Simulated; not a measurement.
# AgWS4: what a guessed cell relaxes into, part 2 of 3

The task: take a trial cell of AgWS4 to zero force and stress.

DFT PBE, scalar-relativistic, plane waves, PAW.

### Step 3. A loose first relaxation

File input.yaml:

```yaml
crystal:
  lattice:
    - [0.0, 3.94821557, 3.94821557]
    - [3.94821557, 0.0, 3.94821557]
    - [3.94821557, 3.94821557, 0.0]
  atoms:
    - { symbol: Ag, position: [0.25, 0.25, 0.25] }
    - { symbol: W, position: [0.5, 0.5, 0.5] }
    - { symbol: S, position: [0.874155, 0.874155, 0.37753499] }
    - { symbol: S, position: [0.37753499, 0.874155, 0.874155] }
    - { symbol: S, position: [0.874155, 0.874155, 0.874155] }
    - { symbol: S, position: [0.874155, 0.37753499, 0.874155] }
basis:
  ecutwfc: 420
kpoints:
  mp_grid: { grid: [4, 4, 4] }
hamiltonian:
  xc: pbe
scf:
  occupations: { method: gaussian, width: 0.1 }
  lower_state_search: "off"
output:
  forces: true
  stress: true
  eigenvalues: true
relax:
  adjacent_minimum: "off"
  f_tol: 0.04
  max_steps: 70
  cell: { stress_tol: 0.4 }
```

Launch:

```bash
> dft run input.yaml --threads 1 --pin off --max-ram 2048MiB --backend cpu --events-out ev --progress --plain --runs-dir out
```

Log:

```text
Warning: RAYON_NUM_THREADS=1 ignored (pool sized by the plan → 1); use --threads N
Engine: dft, aarch64-unknown-linux-gnu
Pseudopotentials: kind: paw
Pseudopotential: Ag, paw, valence charge 19, recommended cutoff 420 eV (normal), Ag.paw
Pseudopotential: W, paw, valence charge 14, recommended cutoff 420 eV (normal), W.paw
Pseudopotential: S, paw, valence charge 6, recommended cutoff 420 eV (normal), S.paw
Functional definition: PBE
  parameter kappa = 0.804
  parameter beta = 0.06672455060314922
  exchange = pbe_x(kappa = kappa, mu = beta*pi^2/3)
  correlation = pbe_c(beta = beta)
Crystal: 6 atoms, lattice volume = 123.093 Å³
Basis set: ecut = 420 eV, 2421 PW (Γ), exchange–correlation on 80×80×80 points (8 copies of the dense FFT grid, shifted against one another)
Bands: 35, of which v1, the nominal top of the filled ones, is band 29 counted from 1 (28 counted from 0)
Symmetry: 24 space group operations
Space group: F-43m (ITA 216), of the structure as read, at distance tolerance 5.0e-5 Å
k-points: 8 of 64 (time reversal used)
Non-local potential: Ag, projectors of the file, l = 0: 3, l = 1: 2, l = 2: 2, l = 3: 1
Non-local potential: W, projectors of the file, l = 0: 3, l = 1: 2, l = 2: 2, l = 3: 1
Non-local potential: S, projectors of the file, l = 0: 2, l = 1: 2, l = 2: 2
PAW form: soft (Blöchl's): semilocal exchange-correlation on the pseudo side does not see the compensation charge
PAW one-centre angular grid: Ag, 590 points (default); XC on 64 Gauss nodes
PAW one-centre angular grid: W, 590 points (default); XC on 64 Gauss nodes
PAW one-centre angular grid: S, 110 points (default); XC on 64 Gauss nodes
Initial density: superposition of atomic densities (neutral atoms: chi_scale 0, normalization atom), corrected by the library's trained network
Initial wavefunctions: pseudopotential atomic-orbital guess
Functional: x = pbe(κ = 0.804, μ = 0.2195149727645171), c = pbe(β = 0.06672455060314922)
SCF iter   1: F=—  HF=-21573.764760 eV  |F-HF|=—  |Δ(HF+E_count)|=         —  Δρ=7.34e-3  dr2=1.32e-1  ethr=1.77e-3  ⟨swp⟩=5.5  Hψ=982  notcnv=0
preconditioner: auto → Kerker (q_TF=auto, 2.400 Å⁻¹)  [metal: Δε(μ)=0.029 eV  Ē_g=5.834 eV  σ=0.100 eV  W_gap=0.16  n_scr=26 (ndim 8)  ℏωp=21.4 eV  f_vac=0.000  D(μ)=10.08/eV (n_scr^D=112)]
SCF iter   2: F=—  HF=-21573.760461 eV  |F-HF|=—  |Δ(HF+E_count)|=   4.30e-3  Δρ=3.71e-3  dr2=3.11e-2  ethr=2.32e-4  ⟨swp⟩=1.0  Hψ=344  notcnv=0
SCF iter   3: F=—  HF=-21573.759644 eV  |F-HF|=—  |Δ(HF+E_count)|=   8.18e-4  Δρ=5.45e-4  dr2=2.77e-4  ethr=5.45e-5  ⟨swp⟩=1.0  Hψ=274  notcnv=0
SCF iter   4: F=—  HF=-21573.759702 eV  |F-HF|=—  |Δ(HF+E_count)|=   5.82e-5  Δρ=2.57e-4  dr2=5.84e-5  ethr=4.85e-7  ⟨swp⟩=2.8  Hψ=485  notcnv=0
SCF iter   5: F=—  HF=-21573.759719 eV  |F-HF|=—  |Δ(HF+E_count)|=   1.71e-5  Δρ=1.17e-4  dr2=1.18e-5  ethr=1.03e-7  ⟨swp⟩=1.0  Hψ=274  notcnv=0
SCF iter   6: F=—  HF=-21573.759722 eV  |F-HF|=—  |Δ(HF+E_count)|=   2.84e-6  Δρ=2.41e-5  dr2=7.00e-7  ethr=2.07e-8  ⟨swp⟩=1.6  Hψ=309  notcnv=0
SCF iter   7: F=-21573.759722 eV  HF=-21573.759722 eV  |F-HF|=6.53e-9  |Δ(HF+E_count)|=   9.83e-8  Δρ=3.19e-6  dr2=1.66e-8  ethr=1.75e-10  ⟨swp⟩=5.5  Hψ=1054  notcnv=0
SCF 1 converged in 7 iterations: F = -21573.759722 eV  dr2 = 1.66e-8
relax step   1: F+E_penalty+E_count = -21573.75972170 eV  Δ(F+E_penalty+E_count) = +0.000e0 eV  max|allowed force component| = 5.591e-2 eV/Å  Δτ_max = 0.0000 Å  P = -12.194 GPa  Ω = 123.093 Å³  (7 SCF iters, dr2 threshold 1.00e-7 eV, accepted)
Crystal: 6 atoms, lattice volume = 105.951 Å³
Basis set: ecut = 420 eV, 2085 PW (Γ), exchange–correlation on 80×80×80 points (8 copies of the dense FFT grid, shifted against one another)
Initial density: handed on by an earlier stage of this run
Initial wavefunctions: those handed on with the density
iter 1 solved again at ethr=1.53e-3 eV; its pass at ethr=3.10e-3 eV (dr2=8.74e-1 eV) is discarded
SCF iter   1: F=—  HF=-21574.838754 eV  |F-HF|=—  |Δ(HF+E_count)|=         —  Δρ=1.58e-2  dr2=8.68e-1  ethr=1.53e-3  ⟨swp⟩=1.0  Hψ=1287  notcnv=0
preconditioner: auto → Resta (q_TF=auto, 2.460 Å⁻¹)  ε∞=13.6  [insulator: Δε(μ)=0.100 eV  Ē_g=6.508 eV  σ=0.100 eV  W_gap=0.50  n_scr=26 (ndim 8)  ℏωp=23.1 eV  f_vac=0.000  D(μ)=9.08/eV (n_scr^D=112)  ε∞_Penn≈13.6]
SCF iter   2: F=—  HF=-21574.801917 eV  |F-HF|=—  |Δ(HF+E_count)|=   3.68e-2  Δρ=7.97e-3  dr2=2.32e-1  ethr=1.52e-3  ⟨swp⟩=1.0  Hψ=280  notcnv=0
SCF iter   3: F=—  HF=-21574.787175 eV  |F-HF|=—  |Δ(HF+E_count)|=   1.47e-2  Δρ=1.18e-3  dr2=4.55e-3  ethr=4.07e-4  ⟨swp⟩=1.0  Hψ=280  notcnv=0
SCF iter   4: F=—  HF=-21574.786962 eV  |F-HF|=—  |Δ(HF+E_count)|=   2.12e-4  Δρ=2.37e-4  dr2=9.45e-5  ethr=7.99e-6  ⟨swp⟩=1.0  Hψ=280  notcnv=0
SCF iter   5: F=—  HF=-21574.786981 eV  |F-HF|=—  |Δ(HF+E_count)|=   1.90e-5  Δρ=9.27e-5  dr2=1.30e-5  ethr=1.66e-7  ⟨swp⟩=2.1  Hψ=414  notcnv=0
SCF iter   6: F=-21574.786980 eV  HF=-21574.786980 eV  |F-HF|=2.80e-8  |Δ(HF+E_count)|=   1.55e-6  Δρ=1.32e-5  dr2=1.83e-7  ethr=1.05e-9  ⟨swp⟩=4.6  Hψ=1284  notcnv=0
SCF 2 converged in 6 iterations: F = -21574.786980 eV  dr2 = 1.83e-7
relax step   2: F+E_penalty+E_count = -21574.78697952 eV  Δ(F+E_penalty+E_count) = -1.027e0 eV  max|allowed force component| = 3.347e-3 eV/Å  Δτ_max = 0.0008 Å  P = -5.961 GPa  Ω = 105.951 Å³  energy of the carried Pulay correction = +2.114e-3 eV  (6 SCF iters, dr2 threshold 6.00e-7 eV, accepted)
Crystal: 6 atoms, lattice volume = 93.503 Å³
Basis set: ecut = 420 eV, 1837 PW (Γ), exchange–correlation on 80×80×80 points (8 copies of the dense FFT grid, shifted against one another)
iter 1 solved again at ethr=1.00e-3 eV; its pass at ethr=3.10e-3 eV (dr2=5.70e-1 eV) is discarded
SCF iter   1: F=—  HF=-21574.955613 eV  |F-HF|=—  |Δ(HF+E_count)|=         —  Δρ=1.41e-2  dr2=5.66e-1  ethr=1.00e-3  ⟨swp⟩=1.0  Hψ=1272  notcnv=0
preconditioner: auto → Resta (q_TF=auto, 2.512 Å⁻¹)  ε∞=12.6  [insulator: Δε(μ)=0.183 eV  Ē_g=7.226 eV  σ=0.100 eV  W_gap=0.80  n_scr=26 (ndim 8)  ℏωp=24.6 eV  f_vac=0.000  D(μ)=3.83/eV (n_scr^D=26)  ε∞_Penn≈12.6]
SCF iter   2: F=—  HF=-21574.922665 eV  |F-HF|=—  |Δ(HF+E_count)|=   3.29e-2  Δρ=6.98e-3  dr2=1.46e-1  ethr=9.93e-4  ⟨swp⟩=1.0  Hψ=280  notcnv=0
SCF iter   3: F=—  HF=-21574.910925 eV  |F-HF|=—  |Δ(HF+E_count)|=   1.17e-2  Δρ=8.52e-4  dr2=1.68e-3  ethr=2.56e-4  ⟨swp⟩=1.1  Hψ=281  notcnv=0
SCF iter   4: F=—  HF=-21574.910829 eV  |F-HF|=—  |Δ(HF+E_count)|=   9.54e-5  Δρ=2.18e-4  dr2=6.36e-5  ethr=2.95e-6  ⟨swp⟩=2.0  Hψ=370  notcnv=0
SCF iter   5: F=—  HF=-21574.910804 eV  |F-HF|=—  |Δ(HF+E_count)|=   2.52e-5  Δρ=5.15e-5  dr2=2.67e-6  ethr=1.12e-7  ⟨swp⟩=2.5  Hψ=416  notcnv=0
SCF iter   6: F=-21574.910804 eV  HF=-21574.910804 eV  |F-HF|=2.95e-8  |Δ(HF+E_count)|=   3.01e-7  Δρ=7.78e-6  dr2=6.73e-8  ethr=1.05e-9  ⟨swp⟩=6.1  Hψ=1196  notcnv=0
SCF 3 converged in 6 iterations: F = -21574.910804 eV  dr2 = 6.73e-8
relax step   3: F+E_penalty+E_count = -21574.91080362 eV  Δ(F+E_penalty+E_count) = -1.238e-1 eV  max|allowed force component| = 6.543e-3 eV/Å  Δτ_max = 0.0058 Å  P = +3.933 GPa  Ω = 93.503 Å³  energy of the carried Pulay correction = +3.860e-3 eV  (6 SCF iters, dr2 threshold 6.00e-7 eV, accepted)
Crystal: 6 atoms, lattice volume = 98.082 Å³
Basis set: ecut = 420 eV, 1917 PW (Γ), exchange–correlation on 80×80×80 points (8 copies of the dense FFT grid, shifted against one another)
iter 1 solved again at ethr=2.06e-4 eV; its pass at ethr=3.10e-3 eV (dr2=1.17e-1 eV) is discarded
SCF iter   1: F=—  HF=-21574.965022 eV  |F-HF|=—  |Δ(HF+E_count)|=         —  Δρ=6.17e-3  dr2=1.16e-1  ethr=2.06e-4  ⟨swp⟩=1.0  Hψ=1244  notcnv=0
preconditioner: auto → Kerker (q_TF=auto, 2.492 Å⁻¹)  [metal: Δε(μ)=0.071 eV  Ē_g=7.034 eV  σ=0.100 eV  W_gap=0.38  n_scr=26 (ndim 8)  ℏωp=24.0 eV  f_vac=0.000  D(μ)=5.75/eV (n_scr^D=58)]
SCF iter   2: F=—  HF=-21574.958476 eV  |F-HF|=—  |Δ(HF+E_count)|=   6.55e-3  Δρ=3.09e-3  dr2=3.07e-2  ethr=2.04e-4  ⟨swp⟩=1.0  Hψ=280  notcnv=0
SCF iter   3: F=—  HF=-21574.956165 eV  |F-HF|=—  |Δ(HF+E_count)|=   2.31e-3  Δρ=3.01e-4  dr2=1.76e-4  ethr=5.38e-5  ⟨swp⟩=1.4  Hψ=283  notcnv=0
SCF iter   4: F=—  HF=-21574.956170 eV  |F-HF|=—  |Δ(HF+E_count)|=   5.55e-6  Δρ=1.11e-4  dr2=1.45e-5  ethr=3.09e-7  ⟨swp⟩=2.1  Hψ=395  notcnv=0
iter 5 did not close the SCF: its close was put off for the readings that it lacked (scf_convergence_deferred on its scf_iter line)
SCF iter   5: F=-21574.956169 eV  HF=-21574.956169 eV  |F-HF|=3.81e-8  |Δ(HF+E_count)|=   9.82e-7  Δρ=2.41e-5  dr2=3.87e-7  ethr=2.54e-8  ⟨swp⟩=2.6  Hψ=502  notcnv=0
SCF iter   6: F=-21574.956169 eV  HF=-21574.956169 eV  |F-HF|=1.97e-9  |Δ(HF+E_count)|=   7.86e-8  Δρ=4.46e-6  dr2=2.03e-8  ethr=6.79e-10  ⟨swp⟩=2.4  Hψ=1094  notcnv=0
SCF 4 converged in 6 iterations: F = -21574.956169 eV  dr2 = 2.03e-8
relax step   4: F+E_penalty+E_count = -21574.95616936 eV  Δ(F+E_penalty+E_count) = -4.537e-2 eV  max|allowed force component| = 9.389e-3 eV/Å  Δτ_max = 0.0019 Å  P = -0.506 GPa  Ω = 98.082 Å³  energy of the carried Pulay correction = +3.195e-3 eV  (6 SCF iters, dr2 threshold 6.00e-7 eV, accepted)
Crystal: 6 atoms, lattice volume = 97.497 Å³
iter 1 solved again at ethr=2.77e-6 eV; its pass at ethr=3.10e-3 eV (dr2=1.58e-3 eV) is discarded
SCF iter   1: F=—  HF=-21574.957300 eV  |F-HF|=—  |Δ(HF+E_count)|=         —  Δρ=7.41e-4  dr2=1.60e-3  ethr=2.77e-6  ⟨swp⟩=2.1  Hψ=1199  notcnv=0
preconditioner: auto → Resta (q_TF=auto, 2.495 Å⁻¹)  ε∞=12.7  [insulator: Δε(μ)=0.107 eV  Ē_g=7.032 eV  σ=0.100 eV  W_gap=0.53  n_scr=26 (ndim 8)  ℏωp=24.1 eV  f_vac=0.000  D(μ)=5.04/eV (n_scr^D=58)  ε∞_Penn≈12.7]
SCF iter   2: F=—  HF=-21574.957211 eV  |F-HF|=—  |Δ(HF+E_count)|=   8.91e-5  Δρ=3.52e-4  dr2=3.76e-4  ethr=2.77e-6  ⟨swp⟩=1.0  Hψ=280  notcnv=0
SCF iter   3: F=—  HF=-21574.957216 eV  |F-HF|=—  |Δ(HF+E_count)|=   5.29e-6  Δρ=4.12e-5  dr2=2.92e-6  ethr=6.59e-7  ⟨swp⟩=1.4  Hψ=283  notcnv=0
iter 4 did not close the SCF: its close was put off for the readings that it lacked (scf_convergence_deferred on its scf_iter line)
SCF iter   4: F=-21574.957216 eV  HF=-21574.957216 eV  |F-HF|=6.85e-8  |Δ(HF+E_count)|=   2.10e-7  Δρ=1.31e-5  dr2=2.06e-7  ethr=5.12e-9  ⟨swp⟩=2.8  Hψ=483  notcnv=0
iter 5 did not close the SCF: its close was put off for the readings that it lacked (scf_convergence_deferred on its scf_iter line)
SCF iter   5: F=-21574.957216 eV  HF=-21574.957216 eV  |F-HF|=4.23e-9  |Δ(HF+E_count)|=   2.57e-8  Δρ=2.43e-6  dr2=7.64e-9  ethr=3.62e-10  ⟨swp⟩=2.6  Hψ=494  notcnv=0
SCF iter   6: F=-21574.957216 eV  HF=-21574.957216 eV  |F-HF|=1.09e-11  |Δ(HF+E_count)|=  2.18e-11  Δρ=4.74e-7  dr2=1.63e-10  ethr=1.34e-11  ⟨swp⟩=1.1  Hψ=642  notcnv=0
SCF 5 converged in 6 iterations: F = -21574.957216 eV  dr2 = 1.63e-10
relax step   5: F+E_penalty+E_count = -21574.95721612 eV  Δ(F+E_penalty+E_count) = -1.047e-3 eV  max|allowed force component| = 7.594e-3 eV/Å  Δτ_max = 0.0027 Å  P = -0.009 GPa  Ω = 97.497 Å³  energy of the carried Pulay correction = +3.278e-3 eV  (6 SCF iters, dr2 threshold 6.00e-7 eV, accepted)
Basis set: ecut = 420 eV, 1917 PW (Γ), exchange–correlation on 72×72×72 points (8 copies of the dense FFT grid, shifted against one another)
Initial wavefunctions: pseudopotential atomic-orbital guess (no wavefunctions were taken with the density)
iter 1 solved again at ethr=8.15e-7 eV; its pass at ethr=3.10e-3 eV (dr2=4.65e-4 eV) is discarded
SCF iter   1: F=—  HF=-21574.954365 eV  |F-HF|=—  |Δ(HF+E_count)|=         —  Δρ=3.01e-4  dr2=1.16e-5  ethr=8.15e-7  ⟨swp⟩=3.0  Hψ=1676  notcnv=0
preconditioner: auto → Resta (q_TF=auto, 2.495 Å⁻¹)  ε∞=12.7  [insulator: Δε(μ)=0.105 eV  Ē_g=7.036 eV  σ=0.100 eV  W_gap=0.52  n_scr=26 (ndim 8)  ℏωp=24.1 eV  f_vac=0.000  D(μ)=5.06/eV (n_scr^D=58)  ε∞_Penn≈12.7]
SCF iter   2: F=—  HF=-21574.954393 eV  |F-HF|=—  |Δ(HF+E_count)|=   2.81e-5  Δρ=1.52e-4  dr2=3.47e-6  ethr=2.03e-8  ⟨swp⟩=2.0  Hψ=480  notcnv=0
SCF iter   3: F=—  HF=-21574.954399 eV  |F-HF|=—  |Δ(HF+E_count)|=   5.85e-6  Δρ=3.11e-5  dr2=1.50e-7  ethr=6.08e-9  ⟨swp⟩=2.0  Hψ=464  notcnv=0
SCF iter   4: F=—  HF=-21574.954399 eV  |F-HF|=—  |Δ(HF+E_count)|=   1.55e-7  Δρ=2.28e-6  dr2=4.24e-9  ethr=2.63e-10  ⟨swp⟩=2.0  Hψ=470  notcnv=0
iter 5 did not close the SCF: its close was put off for the readings that it lacked (scf_convergence_deferred on its scf_iter line)
SCF iter   5: F=-21574.954399 eV  HF=-21574.954399 eV  |F-HF|=7.28e-12  |Δ(HF+E_count)|=   1.83e-9  Δρ=2.22e-7  dr2=2.42e-11  ethr=7.44e-12  ⟨swp⟩=2.1  Hψ=491  notcnv=0
SCF iter   6: F=-21574.954399 eV  HF=-21574.954399 eV  |F-HF|=3.64e-12  |Δ(HF+E_count)|=  1.82e-11  Δρ=7.70e-8  dr2=7.10e-12  ethr=1.00e-12  ⟨swp⟩=2.0  Hψ=625  notcnv=0
SCF 6 converged in 6 iterations: F = -21574.954399 eV  dr2 = 7.10e-12
relax step   6: F+E_penalty+E_count = -21574.95439901 eV  Δ(F+E_penalty+E_count) = +2.817e-3 eV  max|allowed force component| = 7.581e-3 eV/Å  Δτ_max = 0.0000 Å  P = -0.020 GPa  Ω = 97.497 Å³  stress off target by 1.96e-2 GPa  SCF on the basis re-selected at this cell (its energy is not comparable with the rows above)  (6 SCF iters)
basis re-selected at this cell: Δ(F+E_penalty+E_count) = +2.817e-3 eV, ΔP = -0.011 GPa vs the last step (what re-selecting the basis moved, of the pressure what is left beyond the Pulay correction that the steps carried, after the strain that the cell walked since its last selection, with what the two solves' SCF thresholds leave and, on support functions, any second-order correction that the steps lacked; it is no measure of the basis error at this ecutwfc). The dense FFT grid was sized anew with the basis: this SCF ran on 36×36×36 points, the steps before it on 40×40×40, so part of this shift can come from that change (see relax.cell in the input reference). This SCF's stress stands 1.96e-2 GPa from its target on what of the cell is left free (relax.cell.stress_tol is 4.00e-1 GPa) and its largest allowed force component is 7.58e-3 eV/Å (relax.f_tol is 4.00e-2 eV/Å): within both
SCF converged after 6 iterations
Free energy (F): -21574.954399 eV
Harris-Foulkes:  -21574.954399 eV  (|F-HF|=3.64e-12)
Internal energy: -21574.929122 eV  (E = F + TS)
E sigma→0 (E₀):  -21574.941761 eV
Entropy (-TS):   -0.025277 eV (-4.213 meV/atom)
Fermi energy:    13.324626 eV
--- Per-component energies (eV) ---
  E_band       = -379.677499
  E_kinetic    = 1396.977788
  E_local      = -4067.758519  (includes V_loc(G=0)·N_el)
  E_nonlocal   = 203.014426
  E_hartree    = 1731.627760
  E_xc         = -834.621359
  E_vxc        = -816.474966  (∫ρ·V_xc dr)
  E_paw        = -14866.652908  (= ΣΔE_a)
  E_vpaw       = -558.692009  (= ΣTr[D̂ρ^β])
  E_aug_tail   = 0.000259  (compensation charges beyond the density's cutoff)
  E_ewald      = -5137.516569
  E_smearing   = -0.025277  (= −TS)
  E_closure    = 0.000000  (closes the sum)
  Σ components = -21574.954399   (vs F -21574.954399, Δ=0.00e0)
--- Forces (eV/Å), atoms counted from 1 ---
  atom   1  Ag     0.00000000     0.00000000    -0.00000000
  atom   2  W     -0.00000000     0.00000000     0.00000000
  atom   3  S      0.00758145     0.00758145    -0.00758145
  atom   4  S     -0.00758145     0.00758145     0.00758145
  atom   5  S     -0.00758145    -0.00758145    -0.00758145
  atom   6  S      0.00758145    -0.00758145     0.00758145
  max |Σ_I F_I| component: 1.39e-16 eV/Å
--- Stress (GPa, compression-positive) ---
       -0.019629       0.000000       0.000000
        0.000000      -0.019629      -0.000000
        0.000000      -0.000000      -0.019629
  P = ⅓ Tr σ = -0.0196 GPa (-0.196 kbar)
--- Band table (eV; the first three rows and the last of 8) ---
  k-point 0: bands = ["-78.5513", "-61.4693", "-42.0460", "-42.0460", "-42.0460", "-25.6425", "-25.6425", "-25.6425", "-4.0225", "1.0656", "1.0656", "1.0656", "3.9039", "6.1994", "6.1994", "6.1994", "6.9839", "6.9839", "9.2561", "9.2561", "9.2561", "10.1308", "10.1308", "10.4590", "13.4846", "13.4846", "13.4846", "14.3970", "14.3970", "14.3970", "14.6134", "14.6134", "15.5744", "15.5744", "15.5744"]
  k-point 1: bands = ["-78.5513", "-61.4693", "-42.0460", "-42.0460", "-42.0460", "-25.6431", "-25.6426", "-25.6426", "-3.6800", "-0.2089", "0.9450", "0.9450", "4.8517", "6.5597", "6.5597", "6.7161", "7.4857", "7.4857", "9.0914", "9.0914", "9.0944", "10.0190", "10.0190", "11.8278", "12.2790", "12.2790", "12.4005", "13.5963", "13.8889", "13.8889", "14.2094", "14.2094", "14.4415", "15.7173", "15.8776"]
  k-point 2: bands = ["-78.5513", "-61.4693", "-42.0460", "-42.0460", "-42.0460", "-25.6437", "-25.6427", "-25.6427", "-3.1279", "-1.3268", "0.8355", "0.8355", "4.9598", "6.8781", "6.8781", "8.4372", "8.4372", "8.7181", "8.8599", "8.8599", "9.2106", "9.9219", "9.9219", "10.2513", "10.8761", "10.8761", "11.6973", "13.2492", "13.2492", "14.0686", "14.2906", "14.2906", "14.4871", "15.9488", "15.9488"]
  k-point 7: bands = ["-78.5513", "-61.4693", "-42.0460", "-42.0460", "-42.0460", "-25.6433", "-25.6432", "-25.6429", "-2.3233", "-2.2024", "0.5639", "0.6135", "6.7946", "6.9467", "6.9657", "7.0412", "8.6246", "8.7507", "8.8405", "8.8592", "8.8889", "10.0046", "10.0551", "10.1133", "10.7827", "12.0070", "12.6288", "12.8527", "12.8940", "13.3542", "13.6948", "14.1960", "14.5192", "15.0003", "16.0369"]
--- Relaxed structure (5 steps of the walk, 5 accepted, 1 SCFs on fresh bases) ---
  F+E_penalty+E_count = -21574.95439901 eV   max|allowed force component| = 7.581e-3 eV/Å   (the final SCF, on the basis selected at the relaxed cell)
  cell:  # Å, volume = 97.4967 Å³
    - [-7.617581126100251e-33, 3.6530309008897452, 3.6530309008897452]
    - [3.6530309008897452, 2.54768612788925e-33, 3.6530309008897452]
    - [3.6530309008897452, 3.6530309008897452, -1.031812822972417e-32]
  atoms:
    - { symbol: Ag, position: [0.24999999999999997, 0.24999999999999997, 0.24999999999999997] }
    - { symbol: W, position: [0.49999999999999994, 0.49999999999999994, 0.49999999999999994] }
    - { symbol: S, position: [0.8745800317305701, 0.8745800317305701, 0.3762599048082893] }
    - { symbol: S, position: [0.3762599048082893, 0.8745800317305701, 0.8745800317305701] }
    - { symbol: S, position: [0.8745800317305701, 0.8745800317305701, 0.8745800317305701] }
    - { symbol: S, position: [0.8745800317305701, 0.3762599048082893, 0.8745800317305701] }
```

Wall time 20 s (1 thread of Arm Neoverse V1, shared host); peak memory 0.36 GiB.

The steps of the relaxation:

```csv
step,E - E(step 1) (eV/cell),largest force component (eV/Å),pressure (GPa),volume (Å³)
1,0.0000,0.0559,-12.19,123.09
2,-1.0273,0.0033,-5.96,105.95
3,-1.1511,0.0065,3.93,93.50
4,-1.1964,0.0094,-0.51,98.08
5,-1.1975,0.0076,-0.01,97.50
6,-1.1947,0.0076,-0.02,97.50
```

Step 1 is the start. Step 6 repeats the geometry before it on a plane-wave basis chosen anew for that cell, so its energy need not be comparable with the rows above.

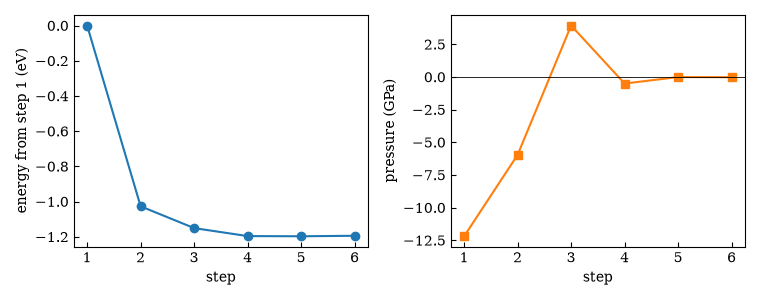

Energy and pressure along the relaxation.

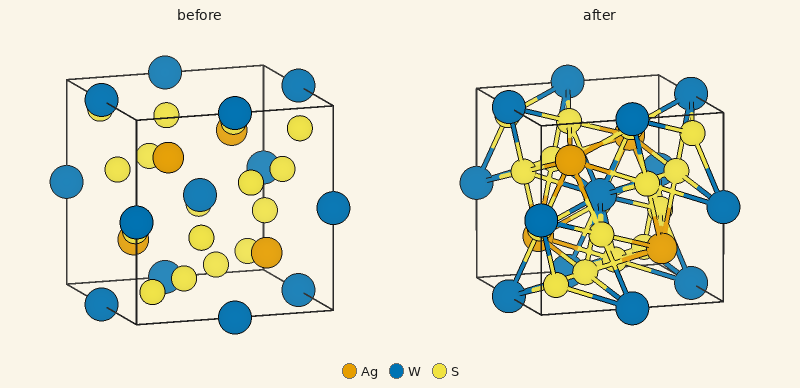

Before and after, at one scale.

Lengths and angles in the start's conventional setting:

|  | before | after | change |
| --- | --- | --- | --- |
| a (Å) | 7.896 | 7.306 | -7.5 % |
| b (Å) | 7.896 | 7.306 | -7.5 % |
| c (Å) | 7.896 | 7.306 | -7.5 % |
| volume (Å³/atom) | 20.52 | 16.25 | -20.8 % |
| shortest distance (Å) | 2.773 | 2.574 | -7.2 % |
| space group (0.01 Å) | F-43m | F-43m | same |

Forces and stress were held to the start's 24 operations: a distortion of lower symmetry was not tested.

(Part 2 of 3 ends here.)
